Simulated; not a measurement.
# Charge state −1 of V_Se in ZnSe (F-43m)

How does the lattice of ZnSe (F-43m) respond to V_Se at charge −1, and which states lie at the filling edge? The model is a cell of 54 host atoms with 1 Se taken out.

Program: an electronic-structure code. Level of theory: plane-wave PAW DFT, r2SCAN and PBEsol; relaxation and single points of a defect supercell at fixed charge in a uniform background. Results are calculated unless marked as measured.

## Step 1: The starting structure

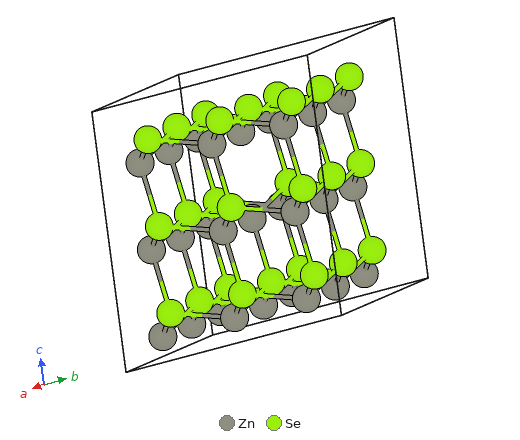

Start, viewed slightly off an axis; zinc grey, selenium green.

The cell holds 53 atoms: 27 Zn and 26 Se. Cell: a = 12.017 Å, b = 12.017 Å, c = 12.017 Å, α = 60.0°, β = 60.0°, γ = 60.0°. It derives from ZnSe (space group F-43m). Nearest the centre at fractional (0.417, 0.417, 0.417): Zn44 at 2.45 Å, Zn28 at 2.45 Å, Zn32 at 2.45 Å, Zn27 at 2.45 Å, Se33 at 4.01 Å, Se45 at 4.01 Å, Se29 at 4.01 Å, Se16 at 4.01 Å. The cell carries charge −1.

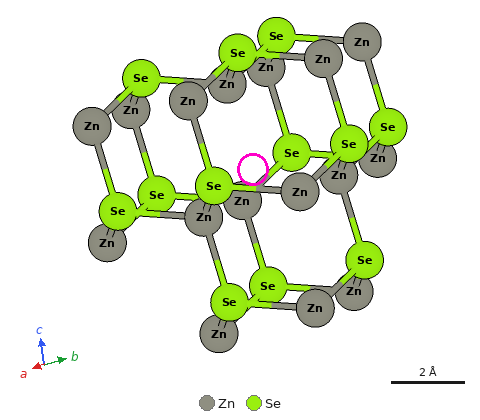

The atoms within 5 Å of the centre. A ring marks the centre wherever it is empty.

The host's dielectric constants go in as inputs: 7.48 for the electrons alone, 10.54 with the ions, computed on the host (DFPT, PBEsol, on the r2SCAN cell), and a cell off the functional's own equilibrium shifts the ionic part.

The cell's shortest repeat is 12.0 Å.

The run is spin-polarised, with the moment locked to 1 μB.

## Step 2: Relaxation, r2SCAN

Each atom starts 0.05 Å or so off its site in a random direction: a symmetric start keeps its symmetry, and would miss off-centre moves and Jahn–Teller distortions. Forces are taken at one point at (¼, ¼, ¼). The cell holds 1 electron more than the neutral one, with a uniform background that keeps it neutral on the whole. The electron count is odd, so at least one spin is unpaired; this run locks the moment at 1 μB.

Input file qm1_M1.relax/input.yaml:

```yaml
crystal:
  lattice:
    - [0.0, 8.4973275, 8.4973275]
    - [8.4973275, 0.0, 8.4973275]
    - [8.4973275, 8.4973275, 0.0]
  atoms:
    - { symbol: Zn, position: [0.0, 0.0, 0.0] }
    - { symbol: Se, position: [0.08333333, 0.08333333, 0.08333333] }
    - { symbol: Zn, position: [0.0, 0.0, 0.33333333] }
    - { symbol: Se, position: [0.08333333, 0.08333333, 0.41666667] }
    - { symbol: Zn, position: [0.0, 0.0, 0.66666667] }
    - { symbol: Se, position: [0.08333333, 0.08333333, 0.75] }
    - { symbol: Zn, position: [0.0, 0.33333333, 0.0] }
    - { symbol: Se, position: [0.08333333, 0.41666667, 0.08333333] }
    - { symbol: Zn, position: [0.0, 0.33333333, 0.33333333] }
    - { symbol: Se, position: [0.08333333, 0.41666667, 0.41666667] }
    - { symbol: Zn, position: [0.0, 0.33333333, 0.66666667] }
    - { symbol: Se, position: [0.08333333, 0.41666667, 0.75] }
    - { symbol: Zn, position: [0.0, 0.66666667, 0.0] }
    - { symbol: Se, position: [0.08333333, 0.75, 0.08333333] }
    - { symbol: Zn, position: [0.0, 0.66666667, 0.33333333] }
    - { symbol: Se, position: [0.08333333, 0.75, 0.41666667] }
    - { symbol: Zn, position: [0.0, 0.66666667, 0.66666667] }
    - { symbol: Se, position: [0.08333333, 0.75, 0.75] }
    - { symbol: Zn, position: [0.33333333, 0.0, 0.0] }
    - { symbol: Se, position: [0.41666667, 0.08333333, 0.08333333] }
    - { symbol: Zn, position: [0.33333333, 0.0, 0.33333333] }
    - { symbol: Se, position: [0.41666667, 0.08333333, 0.41666667] }
    - { symbol: Zn, position: [0.33333333, 0.0, 0.66666667] }
    - { symbol: Se, position: [0.41666667, 0.08333333, 0.75] }
    - { symbol: Zn, position: [0.33333333, 0.33333333, 0.0] }
    - { symbol: Se, position: [0.41666667, 0.41666667, 0.08333333] }
    - { symbol: Zn, position: [0.33333333, 0.33333333, 0.33333333] }
    - { symbol: Zn, position: [0.33333333, 0.33333333, 0.66666667] }
    - { symbol: Se, position: [0.41666667, 0.41666667, 0.75] }
    - { symbol: Zn, position: [0.33333333, 0.66666667, 0.0] }
    - { symbol: Se, position: [0.41666667, 0.75, 0.08333333] }
    - { symbol: Zn, position: [0.33333333, 0.66666667, 0.33333333] }
    - { symbol: Se, position: [0.41666667, 0.75, 0.41666667] }
    - { symbol: Zn, position: [0.33333333, 0.66666667, 0.66666667] }
    - { symbol: Se, position: [0.41666667, 0.75, 0.75] }
    - { symbol: Zn, position: [0.66666667, 0.0, 0.0] }
    - { symbol: Se, position: [0.75, 0.08333333, 0.08333333] }
    - { symbol: Zn, position: [0.66666667, 0.0, 0.33333333] }
    - { symbol: Se, position: [0.75, 0.08333333, 0.41666667] }
    - { symbol: Zn, position: [0.66666667, 0.0, 0.66666667] }
    - { symbol: Se, position: [0.75, 0.08333333, 0.75] }
    - { symbol: Zn, position: [0.66666667, 0.33333333, 0.0] }
    - { symbol: Se, position: [0.75, 0.41666667, 0.08333333] }
    - { symbol: Zn, position: [0.66666667, 0.33333333, 0.33333333] }
    - { symbol: Se, position: [0.75, 0.41666667, 0.41666667] }
    - { symbol: Zn, position: [0.66666667, 0.33333333, 0.66666667] }
    - { symbol: Se, position: [0.75, 0.41666667, 0.75] }
    - { symbol: Zn, position: [0.66666667, 0.66666667, 0.0] }
    - { symbol: Se, position: [0.75, 0.75, 0.08333333] }
    - { symbol: Zn, position: [0.66666667, 0.66666667, 0.33333333] }
    - { symbol: Se, position: [0.75, 0.75, 0.41666667] }
    - { symbol: Zn, position: [0.66666667, 0.66666667, 0.66666667] }
    - { symbol: Se, position: [0.75, 0.75, 0.75] }
  host:
    repeats: [3, 3, 3]
    atoms:
      - { symbol: Zn, position: [0.0, 0.0, 0.0] }
      - { symbol: Se, position: [0.25, 0.25, 0.25] }
total_charge: -1
basis:
  ecutwfc: 500
  xc_grid: 2
hamiltonian:
  xc: r2scan
  pseudopotentials: { kind: paw, paw: { folder: soft_1 } }
kpoints:
  mp_grid: { grid: [1, 1, 1], shift: [0.25, 0.25, 0.25] }
magnetization:
  spin_polarized: true
  initial_magnetization: 1
  spin_locking: { lock_magnetization: hard }
scf:
  occupations: { method: fixed }
  max_iter: 100
output:
  forces: true
  charged_corrections:
    epsilon: 7.48
    static_epsilon: 10.54
    defect_position: [0.416667, 0.416667, 0.416667]
relax:
  f_tol: 0.02
  max_steps: 80
  random_displacement: { amplitude: 0.05, seed: 5556 }
checkpoint:
  write: "../qm1_M1.relax.run"
  compress: false
  write_wavefunctions: true
  write_every: 100000
```

Started as:

```console
$ dft run input.yaml --threads 6 --pin off --max-ram 37683MiB --backend cuda --events-out ev --progress --plain --runs-dir out
```

Numbers of over 12 decimals in the logs are rounded to 6 here.

What it wrote:

```text
[... repeated set-up lines and file paths are left out, and long positions are rounded to six places ...]
Warning: This run holds its total moment fixed (magnetization.spin_locking.lock_magnetization: hard) and mixes its density by anderson or broyden (scf.mixing.algorithm, typed or taken by auto). [...]
Engine: dft, x86_64-unknown-linux-gnu
Pseudopotentials: kind: paw
Pseudopotential: Zn, paw, valence charge 12, recommended cutoff 500 eV (meta_gga), soft_1/Zn.paw
Pseudopotential: Se, paw, valence charge 16, recommended cutoff 500 eV (meta_gga), soft_1/Se.paw
Functional definition: r2SCAN
  parameter k0 = 0.174
  parameter k1 = 0.065
  parameter a1 = 4.9479
  exchange = r2scan_x(k0 = k0, k1 = k1, a1 = a1)
  correlation = r2scan_c
device memory: the entry about to start is reckoned to put 10.1 GiB on a device that reports 67.9 GiB free
GPU FFT provider: cuFFT
GPU libraries: cuBLAS 13.8.2, cuFFT 12.4.0, cuSOLVER 12.3.4
Crystal: 53 atoms, lattice volume = 1227.092 Å³
Basis set: ecut = 500 eV, 30923 PW (Γ), exchange–correlation on 180×180×180 points (8 copies of the dense FFT grid, shifted against one another)
Bands: 446, of which v1, the nominal top of the filled ones, is band 371 counted from 1 (370 counted from 0)
Symmetry: 1 space group operations
k-points: 1
Non-local potential: Zn, projectors of the file, l = 0: 2, l = 1: 2, l = 2: 3, l = 3: 1
Non-local potential: Se, projectors of the file, l = 0: 2, l = 1: 2, l = 2: 3, l = 3: 1
PAW form: soft (Blöchl's): semilocal exchange-correlation on the pseudo side does not see the compensation charge
PAW frozen core: Zn, regenerated for the run's functional (the file was generated under x = pbe(κ = 0.804, μ = 0.219515), c = pbe(β = 0.066725))
PAW frozen core: Se, regenerated for the run's functional (the file was generated under x = pbe(κ = 0.804, μ = 0.219515), c = pbe(β = 0.066725))
PAW one-centre angular grid: Zn, 590 points (default); XC on 160 Gauss nodes
PAW one-centre angular grid: Se, 590 points (default); XC on 160 Gauss nodes
Initial density: superposition of atomic densities (chi_scale 0.1, normalization cell, long waves kept (reshape's long-wave potential 0.19 eV rms))
Starting moments: Σ|m| = 1 μB on 53 of 53 sites
Initial wavefunctions: pseudopotential atomic-orbital guess
GPU buffer pool allocated for 729000 grid points (all kernels)
GPU transforms: local potential and band sums: pruned to the plane-wave sphere, on 90×90×90
Functional: x = r2scan, c = r2scan; τ floored in thin density (d = 2e-4 eV/Å³)
SCF iter   1: F=—  HF=-232262.886894 eV  |F-HF|=—  |Δ(HF+E_count)|=         —  Δρ=3.46e-2 (↑3.35e-2 ↓3.46e-2)  dr2=3.50e1  dr2_τ=3.89e-2  dr2_m=4.90e-2  M=1.000 μB ∫|m|=1.012 μB  β_m=1.20  ethr=3.10e-3  ⟨swp⟩=5.0  Hψ=2980  notcnv=0  defer=142
preconditioner: auto → Resta (q_TF=auto, 2.508 Å⁻¹)  ε∞=4.4  [insulator: Δε(μ)=0.376 eV  Ē_g=12.642 eV  n_scr=330 (ndim 8)  ℏωp=23.2 eV  f_vac=0.067  ε∞_Penn≈4.4]
spin=Collinear: Resta preconditioning applied to the charge; magnetization (m = ρ↑ − ρ↓) channel mixes plain (no charge-response kernel on spin).
SCF iter   2: F=—  HF=-232256.910707 eV  |F-HF|=—  |Δ(HF+E_count)|=    5.98e0  Δρ=1.83e-2 (↑1.83e-2 ↓1.83e-2)  dr2=1.12e1  dr2_τ=1.37e-2  dr2_m=2.59e-3  M=1.000 μB ∫|m|=1.083 μB  β_m=1.20  ethr=3.10e-3  ⟨swp⟩=2.0  Hψ=1428  notcnv=0  defer=142  κ⁻¹=1.0e0(r=1)
SCF iter   3: F=—  HF=-232254.868241 eV  |F-HF|=—  |Δ(HF+E_count)|=    2.04e0  Δρ=6.51e-3 (↑6.51e-3 ↓6.27e-3)  dr2=1.34e0  dr2_τ=2.98e-3  dr2_m=7.22e-3  M=1.000 μB ∫|m|=1.141 μB  β_m=1.20  ethr=1.51e-3  ⟨swp⟩=3.0  Hψ=1197  notcnv=0  defer=142  κ⁻¹=2.2e-2(r=2)
SCF iter   4: F=—  HF=-232254.739591 eV  |F-HF|=—  |Δ(HF+E_count)|=   1.29e-1  Δρ=3.01e-3 (↑2.78e-3 ↓3.01e-3)  dr2=3.83e-1  dr2_τ=5.13e-4  dr2_m=2.26e-3  M=1.000 μB ∫|m|=1.145 μB  β_m=1.20  ethr=1.81e-4  ⟨swp⟩=3.0  Hψ=1430  notcnv=0  defer=146  κ⁻¹=5.4e-3(r=3)
SCF iter   5: F=—  HF=-232254.860872 eV  |F-HF|=—  |Δ(HF+E_count)|=   1.21e-1  Δρ=1.61e-3 (↑1.61e-3 ↓1.25e-3)  dr2=9.56e-2  dr2_τ=1.81e-4  dr2_m=2.14e-3  M=1.000 μB ∫|m|=1.112 μB  β_m=1.20  ethr=5.17e-5  ⟨swp⟩=3.5  Hψ=1188  notcnv=0  defer=147  κ⁻¹=3.7e-3(r=4)
SCF iter   6: F=—  HF=-232254.896322 eV  |F-HF|=—  |Δ(HF+E_count)|=   3.54e-2  Δρ=8.78e-4 (↑7.91e-4 ↓8.78e-4)  dr2=2.90e-2  dr2_τ=5.82e-5  dr2_m=3.96e-4  M=1.000 μB ∫|m|=1.106 μB  β_m=1.20  ethr=1.29e-5  ⟨swp⟩=3.5  Hψ=1447  notcnv=0  defer=147  κ⁻¹=3.0e-4(r=5)
SCF iter   7: F=—  HF=-232254.891149 eV  |F-HF|=—  |Δ(HF+E_count)|=   5.17e-3  Δρ=4.44e-4 (↑4.44e-4 ↓4.15e-4)  dr2=9.26e-3  dr2_τ=2.21e-5  dr2_m=7.65e-5  M=1.000 μB ∫|m|=1.102 μB  β_m=1.20  ethr=3.92e-6  ⟨swp⟩=3.0  Hψ=1067  notcnv=0  defer=147  κ⁻¹=1.3e-4(r=6)
SCF iter   8: F=—  HF=-232254.888196 eV  |F-HF|=—  |Δ(HF+E_count)|=   2.95e-3  Δρ=1.84e-4 (↑1.78e-4 ↓1.84e-4)  dr2=1.35e-3  dr2_τ=3.06e-6  dr2_m=2.02e-5  M=1.000 μB ∫|m|=1.108 μB  β_m=1.20  ethr=1.25e-6  ⟨swp⟩=3.0  Hψ=1351  notcnv=0  defer=147  κ⁻¹=2.1e-5(r=7)
SCF iter   9: F=—  HF=-232254.889378 eV  |F-HF|=—  |Δ(HF+E_count)|=   1.18e-3  Δρ=1.68e-4 (↑1.68e-4 ↓1.42e-4)  dr2=8.36e-4  dr2_τ=1.45e-6  dr2_m=1.48e-5  M=1.000 μB ∫|m|=1.108 μB  β_m=1.20  ethr=1.83e-7  ⟨swp⟩=2.0  Hψ=1229  notcnv=0  defer=147  κ⁻¹=1.0e-5(r=8)
SCF iter  10: F=—  HF=-232254.889984 eV  |F-HF|=—  |Δ(HF+E_count)|=   6.07e-4  Δρ=8.34e-5 (↑8.34e-5 ↓7.93e-5)  dr2=2.56e-4  dr2_τ=4.48e-7  dr2_m=1.95e-6  M=1.000 μB ∫|m|=1.106 μB  β_m=1.20  ethr=1.13e-7  ⟨swp⟩=3.0  Hψ=1186  notcnv=0  defer=147  κ⁻¹=6.0e-6(r=8)
SCF iter  11: F=—  HF=-232254.889920 eV  |F-HF|=—  |Δ(HF+E_count)|=   6.45e-5  Δρ=4.50e-5 (↑4.46e-5 ↓4.50e-5)  dr2=8.70e-5  dr2_τ=1.35e-7  dr2_m=2.94e-7  M=1.000 μB ∫|m|=1.106 μB  β_m=1.20  ethr=3.45e-8  ⟨swp⟩=2.0  Hψ=909  notcnv=0  defer=147  κ⁻¹=2.6e-5(r=8)
SCF iter  12: F=—  HF=-232254.889845 eV  |F-HF|=—  |Δ(HF+E_count)|=   7.49e-5  Δρ=2.16e-5 (↑2.16e-5 ↓1.98e-5)  dr2=1.69e-5  dr2_τ=4.78e-8  dr2_m=2.49e-7  M=1.000 μB ∫|m|=1.106 μB  β_m=1.20  ethr=1.17e-8  ⟨swp⟩=2.0  Hψ=1179  notcnv=0  defer=147  κ⁻¹=9.9e-6(r=8)
SCF iter  13: F=—  HF=-232254.889846 eV  |F-HF|=—  |Δ(HF+E_count)|=   8.25e-7  Δρ=1.68e-5 (↑1.68e-5 ↓1.48e-5)  dr2=5.15e-6  dr2_τ=1.24e-8  dr2_m=1.07e-7  M=1.000 μB ∫|m|=1.106 μB  β_m=1.20  ethr=1.35e-9  ⟨swp⟩=4.0  Hψ=2811  notcnv=0  κ⁻¹=1.2e-5(r=8)
SCF iter  14: F=-232254.889846 eV  HF=-232254.889846 eV  |F-HF|=4.67e-7  |Δ(HF+E_count)|=   5.74e-8  Δρ=8.41e-6 (↑7.89e-6 ↓8.41e-6)  dr2=1.67e-6  dr2_τ=2.87e-9  dr2_m=1.17e-8  M=1.000 μB ∫|m|=1.106 μB  ethr=6.95e-10  ⟨swp⟩=3.5  Hψ=2228  notcnv=0
SCF 1 converged in 14 iterations: F = -232254.889846 eV  dr2 = 1.67e-6
[...]
SCF iter   4: F=—  HF=-232256.146830 eV  |F-HF|=—  |Δ(HF+E_count)|=   1.35e-3  Δρ=4.62e-5 (↑4.28e-5 ↓4.62e-5)  dr2=6.13e-5  dr2_τ=1.73e-7  dr2_m=1.26e-6  M=1.000 μB ∫|m|=1.170 μB  β_m=1.20  ethr=9.94e-8  ⟨swp⟩=2.0  Hψ=1492  notcnv=0  defer=145  κ⁻¹=2.3e-3(r=3)
SCF iter   5: F=—  HF=-232256.148726 eV  |F-HF|=—  |Δ(HF+E_count)|=   1.90e-3  Δρ=2.66e-5 (↑2.65e-5 ↓2.66e-5)  dr2=2.73e-5  dr2_τ=5.85e-8  dr2_m=3.08e-7  M=1.000 μB ∫|m|=1.170 μB  β_m=1.20  ethr=8.27e-9  ⟨swp⟩=2.0  Hψ=1065  notcnv=0  defer=142  κ⁻¹=1.5e-3(r=4)
SCF iter   6: F=—  HF=-232256.148739 eV  |F-HF|=—  |Δ(HF+E_count)|=   1.30e-5  Δρ=1.06e-5 (↑1.06e-5 ↓7.91e-6)  dr2=4.32e-6  dr2_τ=1.61e-8  dr2_m=1.25e-7  M=1.000 μB ∫|m|=1.170 μB  β_m=1.20  ethr=3.68e-9  ⟨swp⟩=2.0  Hψ=1223  notcnv=0  defer=142  κ⁻¹=2.7e-4(r=5)
SCF iter   7: F=—  HF=-232256.148741 eV  |F-HF|=—  |Δ(HF+E_count)|=   1.85e-6  Δρ=4.58e-6 (↑4.58e-6 ↓3.64e-6)  dr2=1.01e-6  dr2_τ=2.23e-9  dr2_m=2.14e-8  M=1.000 μB ∫|m|=1.170 μB  β_m=1.20  ethr=5.83e-10  ⟨swp⟩=2.5  Hψ=1232  notcnv=0  defer=142  κ⁻¹=4.3e-5(r=6)
SCF iter   8: F=—  HF=-232256.148741 eV  |F-HF|=—  |Δ(HF+E_count)|=   5.61e-7  Δρ=2.91e-6 (↑2.53e-6 ↓2.91e-6)  dr2=3.46e-7  dr2_τ=7.36e-10  dr2_m=3.73e-9  M=1.000 μB ∫|m|=1.170 μB  β_m=1.20  ethr=1.36e-10  ⟨swp⟩=2.5  Hψ=1345  notcnv=0  defer=142  κ⁻¹=1.3e-5(r=7)
SCF iter   9: F=—  HF=-232256.148742 eV  |F-HF|=—  |Δ(HF+E_count)|=   3.20e-7  Δρ=1.34e-6 (↑1.29e-6 ↓1.34e-6)  dr2=4.96e-8  dr2_τ=1.56e-10  dr2_m=8.18e-10  M=1.000 μB ∫|m|=1.170 μB  β_m=1.20  ethr=1.35e-11  ⟨swp⟩=2.0  Hψ=3094  notcnv=0  κ⁻¹=2.1e-6(r=8)
SCF iter  10: F=-232256.148742 eV  HF=-232256.148742 eV  |F-HF|=2.24e-9  |Δ(HF+E_count)|=   2.50e-8  Δρ=7.85e-7 (↑7.85e-7 ↓7.50e-7)  dr2=1.85e-8  dr2_τ=4.54e-11  dr2_m=7.55e-11  M=1.000 μB ∫|m|=1.170 μB  ethr=6.70e-12  ⟨swp⟩=3.5  Hψ=2361  notcnv=0
SCF 17 converged in 10 iterations: F = -232256.148742 eV  dr2 = 1.85e-8
relax step  17: F+E_penalty+E_count = -232256.14874180 eV  Δ(F+E_penalty+E_count) = -9.880e-4 eV  max|allowed force component| = 1.230e-2 eV/Å  Δτ_max = 0.0226 Å  (10 SCF iters, accepted)
NSCF: frozen V_eff on 1 k-points
the band table was solved once a step of the walk had ended and its energy, with any forces and stress, was formed, with the checks that follow a solve (3938 applications of the Hamiltonian). They found nothing against the state; [...]
iter 1 solved again at ethr=2.52e-12 eV; its pass at ethr=3.10e-3 eV (dr2=1.87e-8 eV) is discarded
SCF iter   1: F=—  HF=-232256.148742 eV  |F-HF|=—  |Δ(HF+E_count)|=         —  Δρ=7.85e-7 (↑7.85e-7 ↓7.49e-7)  dr2=1.85e-8  dr2_τ=4.52e-11  dr2_m=7.57e-11  M=1.000 μB ∫|m|=1.170 μB  β_m=1.20  ethr=2.52e-12  ⟨swp⟩=2.0  Hψ=2955  notcnv=0
SCF iter   2: F=-232256.148742 eV  HF=-232256.148742 eV  |F-HF|=2.71e-9  |Δ(HF+E_count)|=   1.72e-9  Δρ=5.58e-7 (↑5.57e-7 ↓5.58e-7)  dr2=1.12e-8  dr2_τ=2.41e-11  dr2_m=2.79e-12  M=1.000 μB ∫|m|=1.170 μB  ethr=2.49e-12  ⟨swp⟩=2.5  Hψ=1642  notcnv=0
SCF 18 converged in 2 iterations: F = -232256.148742 eV  dr2 = 1.12e-8
NSCF: frozen V_eff on 1 k-points
the band table was solved once a step of the walk had ended and its energy, with any forces and stress, was formed, with the checks that follow a solve (3128 applications of the Hamiltonian). They found nothing against the state; [...]
SCF converged after 2 iterations
Stability not checked: this state was not tested for a lower state beside it, because the mixer in use, unlike msr1, does not test its closes by its own steps (another_mixer; see scf.mixing.algorithm and scf.lower_state_search)
Magnetization: 1.0000 μB (371.0000 up, 370.0000 down)
Absolute magnetization: 1.1891 μB (∫|ρ↑−ρ↓|, with the PAW one-centre terms)
Spin contamination: 0.0085 ħ² per cell (⟨S²⟩ above its minimum at these occupations)
Per-site moments (μB) at R_I (Å): [(0.000117698, 1.010458), (-0.000100836, 1.010458), (0.00280069, 1.010940), [... 50 left out ...]
Free energy (F): -232256.148742 eV
Harris-Foulkes:  -232256.148742 eV  (|F-HF|=2.71e-9)
Internal energy: -232256.148742 eV  (E = F + TS)
E sigma→0 (E₀):  -232256.148742 eV
Fermi energy:    7.248208 (↑ 7.248208, ↓ 5.923131) eV
--- Per-component energies (eV) ---
  E_band       = -10672.813165
  E_kinetic    = 6832.486953
  E_local      = -128724.336005  (includes V_loc(G=0)·N_el)
  E_nonlocal   = 13119.700911
  E_hartree    = 59403.911824
  E_xc         = -3985.856963
  E_vxc        = -3907.406980  (∫ρ·V_xc dr)
  E_paw        = -107434.002456  (= ΣΔE_a)
  E_vpaw       = -16996.061821  (= ΣTr[D̂ρ^β])
  E_aug_tail   = 0.001841  (compensation charges beyond the density's cutoff)
  E_vtau       = 194.977838  (kinetic-family band-sum trace: ∫τ·v_τ [+ j·A + Jᵃ·Aᵃ] dr)
  E_ewald      = -71417.240432
  E_core_change = -50.814415  (= ΣΔE_core)
  E_smearing   = -0.000000  (= −TS)
  E_closure    = -0.000000  (closes the sum)
  E_deformation_potential = -11.992096  (in the stress; not in F)
  Σ components = -232256.148742   (vs F -232256.148742, Δ=0.00e0)
--- Forces (eV/Å), atoms counted from 1 ---
  atom   1  Zn    -0.00060939    -0.00204253     0.00010104
  atom   2  Se     0.00185701    -0.00507935     0.00499397
  [... 9 atoms left out ...]
  atom  12  Se     0.00236112     0.00199204    -0.00397953
  [... 13 atoms left out ...]
  atom  26  Se    -0.00481147     0.00119347    -0.00168381
  atom  27  Zn    -0.00188180    -0.00170627    -0.00417517
  atom  28  Zn    -0.00231100    -0.00151154     0.00796383
  atom  29  Se     0.00006891     0.00326721     0.00427633
  [... 1 atom left out ...]
  atom  31  Se    -0.00581994    -0.00061868     0.00249662
  atom  32  Zn     0.00288072     0.00501393     0.00106504
  atom  33  Se    -0.00451879     0.01229035    -0.00088987
  [... 10 atoms left out ...]
  atom  44  Zn     0.00097004    -0.00172844     0.00395340
  atom  45  Se     0.00277495     0.00106964    -0.00235216
  [... 8 atoms left out ...]
  max |Σ_I F_I| component: 2.38e-4 eV/Å
--- Charged-cell corrections in eV (Makov–Payne, q = -1.000 e, ε = 10.540) ---
  F (periodic)     = -232256.148742  (uncorrected; the corrections below are reported, never added to it)
  E_corr1          = +0.184287  (monopole, q²α_M/2εL)
  F Makov-Payne    = -232255.964455  (F + E_corr1; no measured alignment; for a localised charge, not one spread in a band: unchecked)
  no potential alignment in this run, which stands beside a crystal: run the host's input off dft write-host-input, and read the two finished runs by dft place-levels (neither reads a slab, a wire or a sheet, whose cell leaves a vacuum)
--- Band table (eV) ---
  k-point 0 ↑: bands = ["-41.5736", "-41.5678", "-41.5674", "-41.5616", [... 438 left out ...] "14.0748", "14.1118", "14.1478", "14.1811"]
  k-point 0 ↓: bands = ["-41.5658", "-41.5604", "-41.5601", "-41.5567", [... 438 left out ...] "14.0940", "14.1187", "14.1612", "14.1924"]
--- Relaxed structure (17 steps of the walk, 17 accepted, 0 SCFs on fresh bases) ---
  F+E_penalty+E_count = -232256.14874180 eV   max|allowed force component| = 1.230e-2 eV/Å
  atoms:
    - { symbol: Zn, position: [2.4881232507435432e-5, 0.000518, -0.000941] }
    - { symbol: Se, position: [0.083422, 0.083287, 0.082548] }
    [... 9 atoms left out ...]
    - { symbol: Se, position: [0.104895, 0.410961, 0.740743] }
    [... 13 atoms left out ...]
    - { symbol: Se, position: [0.416831, 0.420918, 0.076858] }
    - { symbol: Zn, position: [0.329241, 0.376566, 0.327957] }
    - { symbol: Zn, position: [0.380203, 0.339274, 0.617411] }
    - { symbol: Se, position: [0.420471, 0.418274, 0.746449] }
    [... 1 atom left out ...]
    - { symbol: Se, position: [0.416575, 0.743733, 0.086682] }
    - { symbol: Zn, position: [0.338175, 0.590474, 0.336581] }
    - { symbol: Se, position: [0.409041, 0.743409, 0.408060] }
    [... 10 atoms left out ...]
    - { symbol: Zn, position: [0.614241, 0.340027, 0.382219] }
    - { symbol: Se, position: [0.746946, 0.418203, 0.419279] }
    [... 8 atoms left out ...]
```

Elapsed: 44 s, on 1 × NVIDIA H100 80GB HBM3 with 6 threads of AMD EPYC 7R13 (Zen 3), shared host; peak memory 3.3 GiB.

[end of part 1 of 2]

[Logs are printed without paths, hosts, clocks, repeated set-up lines and the standing remarks that a program may print on its own settings, such as how far it seeks lower states.]

[Hosts, paths, dates, database ids (printed as entryN), source tags and the programs' standing remarks are cut or masked in the printed files.]

[A defect's name tells the site on which it was built; relaxed atoms can leave that site.]

[For some hosts the program warned that the k-mesh of the response run may be too coarse for force constants and the static dielectric constant; such warnings are not shown here.]
